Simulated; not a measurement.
Consider TiNbB₂.

Space group Amm2; the calculation finds a residual pressure of about −6 GPa at this fixed cell. The cell comes from a database of computed structures, not from a measurement.

The calculation's input:

```
crystal:
  lattice:
    - [-3.1004604, 0.0, 0.0]
    - [0.0, -3.29677336, 0.0]
    - [0.0, 1.64838668, 4.33209582]
  atoms:
    - { symbol: Ti, position: [0.0, 0.14451185, 0.2890237] }
    - { symbol: Nb, position: [0.5, 0.85360459, 0.70720918] }
    - { symbol: B, position: [0.5, 0.55841133, 0.11682266] }
    - { symbol: B, position: [0.0, 0.44347223, 0.88694446] }
basis:
  ecutwfc: 420
  fft_grid_basis: typed
kpoints:
  mp_grid: { grid: [12, 12, 12] }
hamiltonian:
  xc: pbesol
  pseudopotentials: { kind: paw }
scf:
  occupations: { method: gaussian, width: 0.05 }
output:
  forces: true
  stress: true
  eigenvalues: true
  bader: true
  write_density: true
  volumetric_format: npy
  elf: true
```

Launched as:

```sh
dft run input.yaml --threads 1 --pin off --max-ram 2560MiB --backend cpu --events-out ev --progress --plain --runs-dir out
```

The picture shows the conventional cell (a = 3.10 Å, b = 3.30 Å, c = 8.66 Å, α = 90.00°, β = 90.00°, γ = 90.00°).

Method: DFT PBEsol, scalar-relativistic, plane waves, PAW.

Question: How does the converged density differ from a superposition of free atoms?

Answer: B–B (1.84 Å): Δρ is +0.11 e/Å³ at the midpoint, where it peaks: a build-up of bond charge.
- B–Ti (2.38 Å): Δρ is +0.015 e/Å³ at the midpoint (close to a masked core, so read it with care).
- B–Nb (2.39 Å): Δρ is about zero at the midpoint (close to a masked core, so read it with care).
- Nb–Ti (2.90 Å): Δρ is +0.008 e/Å³ at the midpoint.
- Over the whole cell, outside the masked cores, the largest gain, 0.11 e/Å³, lies 0.9 Å from a boron nucleus, and the largest loss lies at the edge of the masked core of Nb.
- In all about 0.21 e an atom is rearranged against the free atoms.
- Bader charges: Ti +1.25, Nb +0.85 and B −1.05 e. Among metals such charges hang on how the charge between the atoms is shared out.

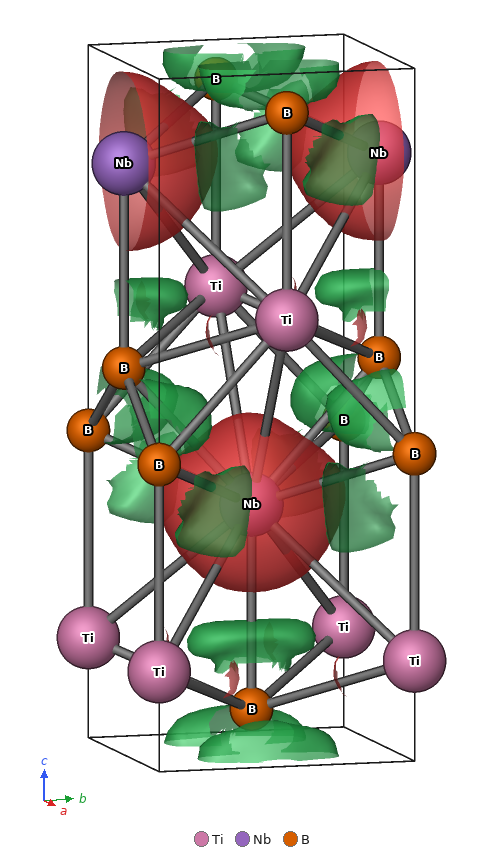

Computed deformation density: green surfaces at +0.05 and red ones at −0.05 e/Å³, in the conventional cell seen slightly off an axis (the regions close to the nuclei are left out).

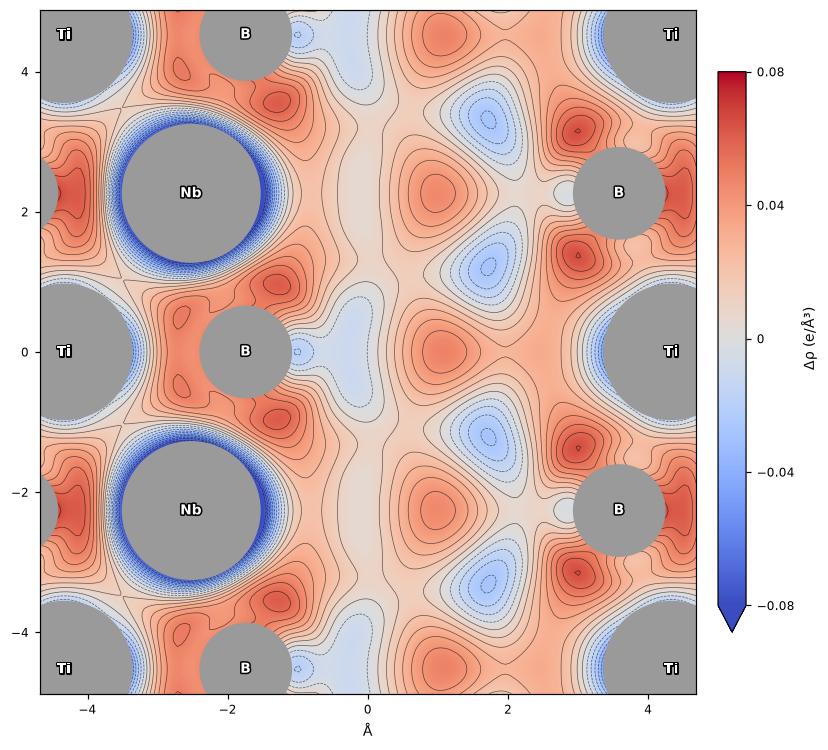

Computed deformation density: a map on the (110) plane of the conventional cell, with grey discs over the atomic cores.

Cores are masked to 1.0 Å (Ti), 1.0 Å (Nb) and 0.7 Å (B).

In a PAW calculation such maps are meaningful between the atoms, not at the nuclei.

Time and hardware: the run behind this (4 atoms in its input) needed 2.1 min of wall time on one thread of Arm Neoverse N1, with a peak memory of 0.53 GiB. The host was shared, and the program was a development build.
